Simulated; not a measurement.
**CuTe (Pmmn): one cell, many starting occupations (series 2)**

DFT+U has many self-consistent solutions. How far apart do the states of CuTe (Pmmn) lie when only the starting occupations change? Cell and atoms stay fixed.

Program: an electronic-structure code. Level of theory: DFT r²SCAN+U (U_eff = 1 eV on Cu d), plane waves, PAW. These are calculated values, not measurements.

## Step 1: The structure to begin with

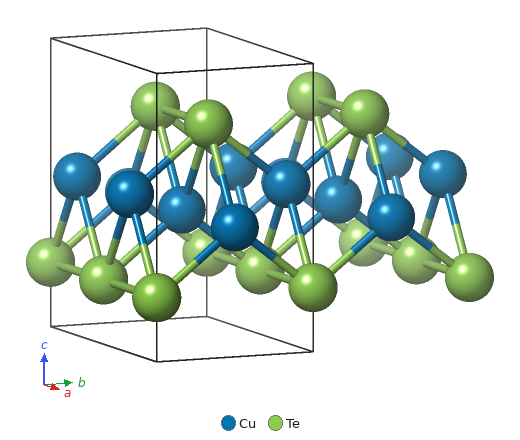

Start, viewed slightly off an axis; copper blue, tellurium green. 1×2×1 cells are drawn. Atoms on the faces are drawn again on the opposite ones.

As a file:

```xyz
8
Lattice="6.2000 0.0000 0.0000 0.0000 4.0200 0.0000 0.0000 0.0000 6.8600" Properties=species:S:1:pos:R:3 pbc="T T T"
Cu    0.0000    2.0100    3.0801
Cu    1.5500    0.0000    3.7799
Te    0.0000    0.0000    1.5298
Te    1.5500    2.0100    5.3302
Cu    3.1000    2.0100    3.0801
Cu    4.6500    0.0000    3.7799
Te    3.1000    0.0000    1.5298
Te    4.6500    2.0100    5.3302
```

Magnetic order typed: antiferromagnetic, doubled cell 1/2 0 0.

The runs: random orbitals: single harmonics, second filling; random orbitals: fully mixed, first filling; random orbitals: single harmonics, first filling; random orbitals: fully mixed, one electron fewer; random orbitals: drawn by pairs, second filling.

An earlier series on this cell reached its lowest free state from «random orbitals: fully mixed, first filling», perhaps among other starts (it ended with site moments under 0.05 μB).

## Step 2: Random orbitals: single harmonics, second filling

input.yaml reads:

```yaml
crystal:
  lattice:
    - [6.19999952, 0.0, 0.0]
    - [0.0, 4.01999969, 0.0]
    - [0.0, 0.0, 6.85999947]
  atoms:
    - { symbol: Cu, position: [0.0, 0.5, 0.449], spin: 1.0 }
    - { symbol: Cu, position: [0.25, 0.0, 0.551], spin: 1.0 }
    - { symbol: Te, position: [0.0, 0.0, 0.223] }
    - { symbol: Te, position: [0.25, 0.5, 0.777] }
    - { symbol: Cu, position: [0.5, 0.5, 0.449], spin: -1.0 }
    - { symbol: Cu, position: [0.75, 0.0, 0.551], spin: -1.0 }
    - { symbol: Te, position: [0.5, 0.0, 0.223] }
    - { symbol: Te, position: [0.75, 0.5, 0.777] }
basis:
  ecutwfc: 500
  ecutrho_ratio: 4
kpoints:
  mp_grid: { grid: [3, 5, 3] }
hamiltonian:
  xc: r2scan
  hubbard:
    sites:
      - { site: 0, l: d, u_eff: 1.0, starting_ns: [{ spin: up, occupation_matrix: s0up }, { spin: down, occupation_matrix: s0down }] }
      - { site: 1, l: d, u_eff: 1.0, starting_ns: [{ spin: up, occupation_matrix: s1up }, { spin: down, occupation_matrix: s1down }] }
      - { site: 4, l: d, u_eff: 1.0, starting_ns: [{ spin: up, occupation_matrix: s4up }, { spin: down, occupation_matrix: s4down }] }
      - { site: 5, l: d, u_eff: 1.0, starting_ns: [{ spin: up, occupation_matrix: s5up }, { spin: down, occupation_matrix: s5down }] }
    occupation_matrices:
      s0up:
        matrix:
          - [0.97, 0.0, 0.0, 0.0, 0.0]
          - [0.0, 0.97, 0.0, 0.0, 0.0]
          - [0.0, 0.0, 0.97, 0.0, 0.0]
          - [0.0, 0.0, 0.0, 0.97, 0.0]
          - [0.0, 0.0, 0.0, 0.0, 0.97]
      s0down:
        matrix:
          - [0.97, 0.0, 0.0, 0.0, 0.0]
          - [0.0, 0.97, 0.0, 0.0, 0.0]
          - [0.0, 0.0, 0.97, 0.0, 0.0]
          - [0.0, 0.0, 0.0, 0.02, 0.0]
          - [0.0, 0.0, 0.0, 0.0, 0.97]
      s1up:
        matrix:
          - [0.97, 0.0, 0.0, 0.0, 0.0]
          - [0.0, 0.97, 0.0, 0.0, 0.0]
          - [0.0, 0.0, 0.97, 0.0, 0.0]
          - [0.0, 0.0, 0.0, 0.97, 0.0]
          - [0.0, 0.0, 0.0, 0.0, 0.97]
      s1down:
        matrix:
          - [0.02, 0.0, 0.0, 0.0, 0.0]
          - [0.0, 0.97, 0.0, 0.0, 0.0]
          - [0.0, 0.0, 0.97, 0.0, 0.0]
          - [0.0, 0.0, 0.0, 0.97, 0.0]
          - [0.0, 0.0, 0.0, 0.0, 0.97]
      s4up:
        matrix:
          - [0.97, 0.0, 0.0, 0.0, 0.0]
          - [0.0, 0.02, 0.0, 0.0, 0.0]
          - [0.0, 0.0, 0.97, 0.0, 0.0]
          - [0.0, 0.0, 0.0, 0.97, 0.0]
          - [0.0, 0.0, 0.0, 0.0, 0.97]
      s4down:
        matrix:
          - [0.97, 0.0, 0.0, 0.0, 0.0]
          - [0.0, 0.97, 0.0, 0.0, 0.0]
          - [0.0, 0.0, 0.97, 0.0, 0.0]
          - [0.0, 0.0, 0.0, 0.97, 0.0]
          - [0.0, 0.0, 0.0, 0.0, 0.97]
      s5up:
        matrix:
          - [0.97, 0.0, 0.0, 0.0, 0.0]
          - [0.0, 0.02, 0.0, 0.0, 0.0]
          - [0.0, 0.0, 0.97, 0.0, 0.0]
          - [0.0, 0.0, 0.0, 0.97, 0.0]
          - [0.0, 0.0, 0.0, 0.0, 0.97]
      s5down:
        matrix:
          - [0.97, 0.0, 0.0, 0.0, 0.0]
          - [0.0, 0.97, 0.0, 0.0, 0.0]
          - [0.0, 0.0, 0.97, 0.0, 0.0]
          - [0.0, 0.0, 0.0, 0.97, 0.0]
          - [0.0, 0.0, 0.0, 0.0, 0.97]
    ns_hold: { iters: 5 }
scf:
  occupations: { method: gaussian, width: 0.05 }
  lower_state_search: "off"
  max_iter: 150
output:
  forces: true
  stress: true
  eigenvalues: true
  populations: true
  hubbard:
    sites:
      - { site: 0, l: d }
      - { site: 1, l: d }
      - { site: 4, l: d }
      - { site: 5, l: d }
magnetization:
  spin_polarized: true
```

The typed matrices put 0.97 on the chosen orbitals and 0.02 on the others, and are held for 5 cycles.

Command:

```
$ dft run input.yaml --threads 8 --pin off --max-ram 12288MiB --backend cpu --events-out ev --progress --plain --runs-dir out
```

Log, shortened:

```text
Warning: crystal.symmetry: narrowed to the stabiliser of the occupation matrices — unitary ops 4 → 2, anti-unitary 4 → 0; lowered by the specified shells (site 0, l: d), (site 1, l: d), (site 4, l: d), (site 5, l: d); largest admitted image defect 8.9e-16, smallest excluded 9.5e-1 — at a [...]
Warning: RAYON_NUM_THREADS=8 ignored (pool sized by the plan → 8); use --threads N
Cu: projections on atomic orbitals take those of the free atom [Ne] 3s2 3p6 3d10 4s1, of charge +0.00 (hamiltonian.pseudopotentials.projection_atoms); the dataset's partial waves leave at most 2.0e-6 of an orbital's norm unspanned inside its sphere
Te: projections on atomic orbitals take those of the free atom [Kr] 4d10 5s2 5p4, of charge +0.00 (hamiltonian.pseudopotentials.projection_atoms); the dataset's partial waves leave at most 7.8e-6 of an orbital's norm unspanned inside its sphere
[...]
Pseudopotentials: kind: paw
Pseudopotential: Cu, paw, valence charge 19, recommended cutoff 500 eV (meta_gga), Cu.paw
Pseudopotential: Te, paw, valence charge 16, recommended cutoff 500 eV (meta_gga), Te.paw
Functional definition: r2SCAN
[...]
Crystal: 8 atoms, lattice volume = 170.979 Å³
Basis set: ecut = 500 eV, 4365 PW (Γ), exchange–correlation on 192×120×216 points (64 copies of the dense FFT grid, shifted against one another)
Bands: 87, of which v1, the nominal top of the filled ones, is band 70 counted from 1 (69 counted from 0)
Symmetry: 2 space group operations
k-points: 15 of 45 (time reversal used)
[...]
Starting moments: Σ|m| = 4 μB on 4 of 8 sites
[...]
SCF iter   1: F=—  HF=-54502.784902 eV  |F-HF|=—  |Δ(HF+E_count)|=         —  Δρ=7.17e-2 (↑7.10e-2 ↓7.17e-2)  dr2=1.21e1  dr2_τ=4.77e-2  dr2_m=4.13e0  M=0.070 μB ∫|m|=1.307 μB  β_m=0.30  ethr=3.10e-3  ⟨swp⟩=6.0  Hψ=9979  notcnv=0  defer=69
[...]
WARN: the starting moments were not kept: the SCF closed with an absolute magnetisation of 4.5e-5 μB, where they sum to 4 μB in size (4 sites). That is at most 0.1 of that sum. Measured as dr2_m measures the in/out step, that magnetisation stands 2.0e-10 eV from none, at or under the [...]
WARN: hamiltonian.hubbard: on 4 of 8 specified blocks the occupation matrix of this SCF's result fails the test of the specified filling. At site 0 ↓ (sites count from 0 in the list of atoms of the cell that this SCF solves) the least filled combination of the orbitals specified full has [...]
  specified occupation → Cu0 d_3D dn: matrix, ‖Δ‖_F = 0.9725, Tr Δ = -1.0047, displaced = 0.5065, d_λ = 0.9463; orbital distance = 1.4142
  Cu1 d_3D: site group C2v (mm2)
  Cu1 d_3D up     Tr n = 4.9047  λ = 0.966 0.980 0.981 0.985 0.992  [yz 1.00 B2(1.00) | xz 1.00 B1(1.00) | xy 1.00 A2(1.00) | z2 1.00 A1(1.00) | x2-y2 1.00 A1(1.00)]
  Cu1 d_3D dn     Tr n = 4.9047  λ = 0.966 0.980 0.981 0.985 0.992  [yz 1.00 B2(1.00) | xz 1.00 B1(1.00) | xy 1.00 A2(1.00) | z2 1.00 A1(1.00) | x2-y2 1.00 A1(1.00)]
  specified occupation → Cu1 d_3D up: matrix, ‖Δ‖_F = 0.0312, Tr Δ = -0.0547, displaced = 0.0315, d_λ = 0.0312; orbital distance = 0.0000
  specified occupation → Cu1 d_3D dn: matrix, ‖Δ‖_F = 0.9658, Tr Δ = -1.0047, displaced = 0.5065, d_λ = 0.9463; orbital distance = 1.4142
  Cu4 d_3D: site group C2v (mm2)
  Cu4 d_3D up     Tr n = 4.9047  λ = 0.966 0.980 0.981 0.985 0.992  [yz 1.00 B2(1.00) | xz 1.00 B1(1.00) | xy 1.00 A2(1.00) | z2 1.00 A1(1.00) | x2-y2 1.00 A1(1.00)]
  Cu4 d_3D dn     Tr n = 4.9047  λ = 0.966 0.980 0.981 0.985 0.992  [yz 1.00 B2(1.00) | xz 1.00 B1(1.00) | xy 1.00 A2(1.00) | z2 1.00 A1(1.00) | x2-y2 1.00 A1(1.00)]
  specified occupation → Cu4 d_3D up: matrix, ‖Δ‖_F = 0.9605, Tr Δ = -1.0047, displaced = 0.5065, d_λ = 0.9463; orbital distance = 1.4142
  specified occupation → Cu4 d_3D dn: matrix, ‖Δ‖_F = 0.0312, Tr Δ = -0.0547, displaced = 0.0315, d_λ = 0.0312; orbital distance = 0.0000
  Cu5 d_3D: site group C2v (mm2)
  Cu5 d_3D up     Tr n = 4.9047  λ = 0.966 0.980 0.981 0.985 0.992  [yz 1.00 B2(1.00) | xz 1.00 B1(1.00) | xy 1.00 A2(1.00) | z2 1.00 A1(1.00) | x2-y2 1.00 A1(1.00)]
  Cu5 d_3D dn     Tr n = 4.9047  λ = 0.966 0.980 0.981 0.985 0.992  [yz 1.00 B2(1.00) | xz 1.00 B1(1.00) | xy 1.00 A2(1.00) | z2 1.00 A1(1.00) | x2-y2 1.00 A1(1.00)]
  specified occupation → Cu5 d_3D up: matrix, ‖Δ‖_F = 0.9605, Tr Δ = -1.0047, displaced = 0.5065, d_λ = 0.9463; orbital distance = 1.4142
  specified occupation → Cu5 d_3D dn: matrix, ‖Δ‖_F = 0.0312, Tr Δ = -0.0547, displaced = 0.0315, d_λ = 0.0312; orbital distance = 0.0000
  Tr n, λ and their labels are of the run-group-symmetrised matrices; stabiliser: 32 of 32 elements of G0×{1,Θ} (closed), max defect 1.1e-6 at τ = 1.4e-4
```

Run time: 34 s. Hardware: 8 threads of Arm Neoverse V2, shared host; peak memory 1.5 GiB.

End state: no gap, pressure 3.9 GPa, no moment over 0.05 μB in any sphere, largest force component 0.25 eV/Å, 2 symmetry operations imposed. The program reports that the typed filling wasn't kept.

How the shells are filled (orbitals counted by the eigenvalues of the occupation matrices):

```csv
shell,channel,electrons,over 0.8,0.2 to 0.8,under 0.2
Cu 3d (atom 1),up,4.90,5,0,0
Cu 3d (atom 1),down,4.90,5,0,0
```

## Step 3: Random orbitals: fully mixed, first filling

input.yaml: that of step 2 with these lines changed.

```diff
@@ -37,7 +37,7 @@
         matrix:
-          - [0.97, 0.0, 0.0, 0.0, 0.0]
-          - [0.0, 0.97, 0.0, 0.0, 0.0]
-          - [0.0, 0.0, 0.97, 0.0, 0.0]
-          - [0.0, 0.0, 0.0, 0.02, 0.0]
-          - [0.0, 0.0, 0.0, 0.0, 0.97]
+          - [0.93608, 0.05356, 0.12855, 0.09284, -0.05535]
+          - [0.05356, 0.88543, -0.20297, -0.14659, 0.08739]
+          - [0.12855, -0.20297, 0.48288, -0.35181, 0.20973]
+          - [0.09284, -0.14659, -0.35181, 0.71591, 0.15147]
+          - [-0.05535, 0.08739, 0.20973, 0.15147, 0.8797]
       s1up:
@@ -51,14 +51,14 @@
         matrix:
-          - [0.02, 0.0, 0.0, 0.0, 0.0]
-          - [0.0, 0.97, 0.0, 0.0, 0.0]
-          - [0.0, 0.0, 0.97, 0.0, 0.0]
-          - [0.0, 0.0, 0.0, 0.97, 0.0]
-          - [0.0, 0.0, 0.0, 0.0, 0.97]
+          - [0.96848, -0.00076, 0.011, 0.01668, 0.03223]
+          - [-0.00076, 0.96962, 0.0055, 0.00834, 0.01611]
+          - [0.011, 0.0055, 0.89028, -0.12095, -0.23366]
+          - [0.01668, 0.00834, -0.12095, 0.78648, -0.35452]
+          - [0.03223, 0.01611, -0.23366, -0.35452, 0.28513]
       s4up:
         matrix:
-          - [0.97, 0.0, 0.0, 0.0, 0.0]
-          - [0.0, 0.02, 0.0, 0.0, 0.0]
-          - [0.0, 0.0, 0.97, 0.0, 0.0]
-          - [0.0, 0.0, 0.0, 0.97, 0.0]
-          - [0.0, 0.0, 0.0, 0.0, 0.97]
+          - [0.96849, 0.00943, 0.01999, -0.02753, 0.01358]
+          - [0.00943, 0.91107, -0.12494, 0.17208, -0.08486]
+          - [0.01999, -0.12494, 0.70513, 0.36482, -0.17991]
+          - [-0.02753, 0.17208, 0.36482, 0.46751, 0.2478]
+          - [0.01358, -0.08486, -0.17991, 0.2478, 0.8478]
       s4down:
@@ -72,7 +72,7 @@
         matrix:
-          - [0.97, 0.0, 0.0, 0.0, 0.0]
-          - [0.0, 0.02, 0.0, 0.0, 0.0]
-          - [0.0, 0.0, 0.97, 0.0, 0.0]
-          - [0.0, 0.0, 0.0, 0.97, 0.0]
-          - [0.0, 0.0, 0.0, 0.0, 0.97]
+          - [0.94887, 0.03522, 0.06339, 0.11974, -0.00563]
+          - [0.03522, 0.91131, -0.10565, -0.19956, 0.00939]
+          - [0.06339, -0.10565, 0.77983, -0.35921, 0.0169]
+          - [0.11974, -0.19956, -0.35921, 0.2915, 0.03193]
+          - [-0.00563, 0.00939, 0.0169, 0.03193, 0.9685]
       s5down:
@@ -84,3 +84,3 @@
           - [0.0, 0.0, 0.0, 0.0, 0.97]
-    ns_hold: { iters: 5 }
+    ns_hold: { iters: 12 }
 scf:
```

The typed matrices put 0.97 on the chosen orbitals and 0.02 on the others, and are held for 12 cycles.

Command:

```
$ dft run input.yaml --threads 8 --pin off --max-ram 12288MiB --backend cpu --events-out ev --progress --plain --runs-dir out
```

Log, shortened:

```text
Warning: crystal.symmetry: narrowed to the stabiliser of the occupation matrices — unitary ops 4 → 1, anti-unitary 4 → 0; lowered by the specified shells (site 0, l: d), (site 1, l: d), (site 4, l: d), (site 5, l: d); largest admitted image defect 4.4e-16, smallest excluded 5.9e-1 — at a [...]
Warning: RAYON_NUM_THREADS=8 ignored (pool sized by the plan → 8); use --threads N
Cu: projections on atomic orbitals take those of the free atom [Ne] 3s2 3p6 3d10 4s1, of charge +0.00 (hamiltonian.pseudopotentials.projection_atoms); the dataset's partial waves leave at most 2.0e-6 of an orbital's norm unspanned inside its sphere
Te: projections on atomic orbitals take those of the free atom [Kr] 4d10 5s2 5p4, of charge +0.00 (hamiltonian.pseudopotentials.projection_atoms); the dataset's partial waves leave at most 7.8e-6 of an orbital's norm unspanned inside its sphere
[...]
[... 4 set-up lines as earlier in the session ...]
[...]
Crystal: 8 atoms, lattice volume = 170.979 Å³
Basis set: ecut = 500 eV, 4365 PW (Γ), exchange–correlation on 192×120×216 points (64 copies of the dense FFT grid, shifted against one another)
[...]
WARN: the starting moments were not kept: the SCF closed with an absolute magnetisation of 2.9e-5 μB, where they sum to 4 μB in size (4 sites). That is at most 0.1 of that sum. Measured as dr2_m measures the in/out step, that magnetisation stands 5.0e-11 eV from none, at or under the [...]
WARN: hamiltonian.hubbard: on 4 of 8 specified blocks the occupation matrix of this SCF's result fails the test of the specified filling. At site 0 ↓ (sites count from 0 in the list of atoms of the cell that this SCF solves) the least filled combination of the orbitals specified full has [...]
  Cu1 d_3D: site group C2v (mm2)
  Cu1 d_3D up     Tr n = 4.9047  λ = 0.966 0.980 0.981 0.985 0.992  [5× z2 0.20 A1(0.40)]
  Cu1 d_3D dn     Tr n = 4.9047  λ = 0.966 0.980 0.981 0.985 0.992  [5× z2 0.20 A1(0.40)]
  specified occupation → Cu1 d_3D up: matrix, ‖Δ‖_F = 0.0312, Tr Δ = -0.0547, displaced = 0.0315, d_λ = 0.0312; orbital distance = 0.0000
  specified occupation → Cu1 d_3D dn: matrix, ‖Δ‖_F = 0.9625, Tr Δ = -1.0047, displaced = 0.5052, d_λ = 0.9463; orbital distance = 0.8944
  Cu4 d_3D: site group C2v (mm2)
  Cu4 d_3D up     Tr n = 4.9047  λ = 0.966 0.980 0.981 0.985 0.992  [5× z2 0.20 A1(0.40)]
  Cu4 d_3D dn     Tr n = 4.9047  λ = 0.966 0.980 0.981 0.985 0.992  [5× z2 0.20 A1(0.40)]
  specified occupation → Cu4 d_3D up: matrix, ‖Δ‖_F = 0.9631, Tr Δ = -1.0047, displaced = 0.5023, d_λ = 0.9463; orbital distance = 0.8944
  specified occupation → Cu4 d_3D dn: matrix, ‖Δ‖_F = 0.0312, Tr Δ = -0.0547, displaced = 0.0315, d_λ = 0.0312; orbital distance = 0.0000
  Cu5 d_3D: site group C2v (mm2)
  Cu5 d_3D up     Tr n = 4.9047  λ = 0.966 0.980 0.981 0.985 0.992  [5× z2 0.20 A1(0.40)]
  Cu5 d_3D dn     Tr n = 4.9047  λ = 0.966 0.980 0.981 0.985 0.992  [5× z2 0.20 A1(0.40)]
  specified occupation → Cu5 d_3D up: matrix, ‖Δ‖_F = 0.9664, Tr Δ = -1.0047, displaced = 0.5023, d_λ = 0.9463; orbital distance = 0.8944
  specified occupation → Cu5 d_3D dn: matrix, ‖Δ‖_F = 0.0312, Tr Δ = -0.0547, displaced = 0.0315, d_λ = 0.0312; orbital distance = 0.0000
  Tr n, λ and their labels are of the run-group-symmetrised matrices; stabiliser: 32 of 32 elements of G0×{1,Θ} (closed), max defect 1.5e-6 at τ = 1.1e-2
```

Run time: 52 s. Hardware: 8 threads of Arm Neoverse V2, shared host; peak memory 1.8 GiB.

Result: no gap, pressure 3.9 GPa, no moment over 0.05 μB in any sphere, largest force component 0.25 eV/Å, 1 symmetry operation imposed. The program reports that the typed filling wasn't kept.

The shells' filling, with natural orbitals sorted by occupation:

```csv
shell,channel,electrons,over 0.8,0.2 to 0.8,under 0.2
Cu 3d (atom 1),up,4.90,5,0,0
Cu 3d (atom 1),down,4.90,5,0,0
```

## Step 4: Random orbitals: single harmonics, first filling

input.yaml: that of step 3 with these lines changed.

```diff
@@ -37,7 +37,7 @@
         matrix:
-          - [0.93608, 0.05356, 0.12855, 0.09284, -0.05535]
-          - [0.05356, 0.88543, -0.20297, -0.14659, 0.08739]
-          - [0.12855, -0.20297, 0.48288, -0.35181, 0.20973]
-          - [0.09284, -0.14659, -0.35181, 0.71591, 0.15147]
-          - [-0.05535, 0.08739, 0.20973, 0.15147, 0.8797]
+          - [0.97, 0.0, 0.0, 0.0, 0.0]
+          - [0.0, 0.02, 0.0, 0.0, 0.0]
+          - [0.0, 0.0, 0.97, 0.0, 0.0]
+          - [0.0, 0.0, 0.0, 0.97, 0.0]
+          - [0.0, 0.0, 0.0, 0.0, 0.97]
       s1up:
@@ -51,14 +51,14 @@
         matrix:
-          - [0.96848, -0.00076, 0.011, 0.01668, 0.03223]
-          - [-0.00076, 0.96962, 0.0055, 0.00834, 0.01611]
-          - [0.011, 0.0055, 0.89028, -0.12095, -0.23366]
-          - [0.01668, 0.00834, -0.12095, 0.78648, -0.35452]
-          - [0.03223, 0.01611, -0.23366, -0.35452, 0.28513]
+          - [0.97, 0.0, 0.0, 0.0, 0.0]
+          - [0.0, 0.02, 0.0, 0.0, 0.0]
+          - [0.0, 0.0, 0.97, 0.0, 0.0]
+          - [0.0, 0.0, 0.0, 0.97, 0.0]
+          - [0.0, 0.0, 0.0, 0.0, 0.97]
       s4up:
         matrix:
-          - [0.96849, 0.00943, 0.01999, -0.02753, 0.01358]
-          - [0.00943, 0.91107, -0.12494, 0.17208, -0.08486]
-          - [0.01999, -0.12494, 0.70513, 0.36482, -0.17991]
-          - [-0.02753, 0.17208, 0.36482, 0.46751, 0.2478]
-          - [0.01358, -0.08486, -0.17991, 0.2478, 0.8478]
+          - [0.97, 0.0, 0.0, 0.0, 0.0]
+          - [0.0, 0.02, 0.0, 0.0, 0.0]
+          - [0.0, 0.0, 0.97, 0.0, 0.0]
+          - [0.0, 0.0, 0.0, 0.97, 0.0]
+          - [0.0, 0.0, 0.0, 0.0, 0.97]
       s4down:
@@ -72,7 +72,7 @@
         matrix:
-          - [0.94887, 0.03522, 0.06339, 0.11974, -0.00563]
-          - [0.03522, 0.91131, -0.10565, -0.19956, 0.00939]
-          - [0.06339, -0.10565, 0.77983, -0.35921, 0.0169]
-          - [0.11974, -0.19956, -0.35921, 0.2915, 0.03193]
-          - [-0.00563, 0.00939, 0.0169, 0.03193, 0.9685]
+          - [0.97, 0.0, 0.0, 0.0, 0.0]
+          - [0.0, 0.02, 0.0, 0.0, 0.0]
+          - [0.0, 0.0, 0.97, 0.0, 0.0]
+          - [0.0, 0.0, 0.0, 0.97, 0.0]
+          - [0.0, 0.0, 0.0, 0.0, 0.97]
       s5down:
```

The typed matrices put 0.97 on the chosen orbitals and 0.02 on the others, and are held for 12 cycles.

Command:

```
$ dft run input.yaml --threads 8 --pin off --max-ram 12288MiB --backend cpu --events-out ev --progress --plain --runs-dir out
```

Log, shortened:

```text
Warning: RAYON_NUM_THREADS=8 ignored (pool sized by the plan → 8); use --threads N
Cu: projections on atomic orbitals take those of the free atom [Ne] 3s2 3p6 3d10 4s1, of charge +0.00 (hamiltonian.pseudopotentials.projection_atoms); the dataset's partial waves leave at most 2.0e-6 of an orbital's norm unspanned inside its sphere
Te: projections on atomic orbitals take those of the free atom [Kr] 4d10 5s2 5p4, of charge +0.00 (hamiltonian.pseudopotentials.projection_atoms); the dataset's partial waves leave at most 7.8e-6 of an orbital's norm unspanned inside its sphere
[...]
[... 4 set-up lines as earlier in the session ...]
[...]
Crystal: 8 atoms, lattice volume = 170.979 Å³
Basis set: ecut = 500 eV, 4365 PW (Γ), exchange–correlation on 192×120×216 points (64 copies of the dense FFT grid, shifted against one another)
Bands: 87, of which v1, the nominal top of the filled ones, is band 70 counted from 1 (69 counted from 0)
Symmetry: 4 space group operations
[...]
WARN: the starting moments were not kept: the SCF closed with an absolute magnetisation of 2.8e-5 μB, where they sum to 4 μB in size (4 sites). That is at most 0.1 of that sum. Measured as dr2_m measures the in/out step, that magnetisation stands 3.7e-11 eV from none, at or under the [...]
WARN: hamiltonian.hubbard: on 4 of 8 specified blocks the occupation matrix of this SCF's result fails the test of the specified filling. At site 0 ↓ (sites count from 0 in the list of atoms of the cell that this SCF solves) the least filled combination of the orbitals specified full has [...]
  specified occupation → Cu1 d_3D dn: matrix, ‖Δ‖_F = 0.9605, Tr Δ = -1.0047, displaced = 0.5065, d_λ = 0.9463; orbital distance = 1.4142
  Cu4 d_3D: site group C2v (mm2)
  Cu4 d_3D up     Tr n = 4.9047  λ = 0.966 0.980 0.981 0.985 0.992  [yz 1.00 B2(1.00) | 4× z2 0.25 A1(0.50)]
  Cu4 d_3D dn     Tr n = 4.9047  λ = 0.966 0.980 0.981 0.985 0.992  [yz 1.00 B2(1.00) | 4× z2 0.25 A1(0.50)]
  specified occupation → Cu4 d_3D up: matrix, ‖Δ‖_F = 0.9605, Tr Δ = -1.0047, displaced = 0.5065, d_λ = 0.9463; orbital distance = 1.4142
  specified occupation → Cu4 d_3D dn: matrix, ‖Δ‖_F = 0.0312, Tr Δ = -0.0547, displaced = 0.0315, d_λ = 0.0312; orbital distance = 0.0000
  Cu5 d_3D: site group C2v (mm2)
  Cu5 d_3D up     Tr n = 4.9047  λ = 0.966 0.980 0.981 0.985 0.992  [yz 1.00 B2(1.00) | 4× z2 0.25 A1(0.50)]
  Cu5 d_3D dn     Tr n = 4.9047  λ = 0.966 0.980 0.981 0.985 0.992  [yz 1.00 B2(1.00) | 4× z2 0.25 A1(0.50)]
  specified occupation → Cu5 d_3D up: matrix, ‖Δ‖_F = 0.9605, Tr Δ = -1.0047, displaced = 0.5065, d_λ = 0.9463; orbital distance = 1.4142
  specified occupation → Cu5 d_3D dn: matrix, ‖Δ‖_F = 0.0312, Tr Δ = -0.0547, displaced = 0.0315, d_λ = 0.0312; orbital distance = 0.0000
  Tr n, λ and their labels are of the run-group-symmetrised matrices; stabiliser: 32 of 32 elements of G0×{1,Θ} (closed), max defect 3.7e-7 at τ = 1.8e-3
```

It took 14 s on 8 threads of Arm Neoverse V2, shared host; peak memory 1.6 GiB.

Result: no gap, pressure 3.9 GPa, no moment over 0.05 μB in any sphere, largest force component 0.25 eV/Å, 4 symmetry operations imposed. The program reports that the typed filling wasn't kept.

The shells' filling, with natural orbitals sorted by occupation:

```csv
shell,channel,electrons,over 0.8,0.2 to 0.8,under 0.2
Cu 3d (atom 1),up,4.90,5,0,0
Cu 3d (atom 1),down,4.90,5,0,0
```

[end of part 1 of 2]
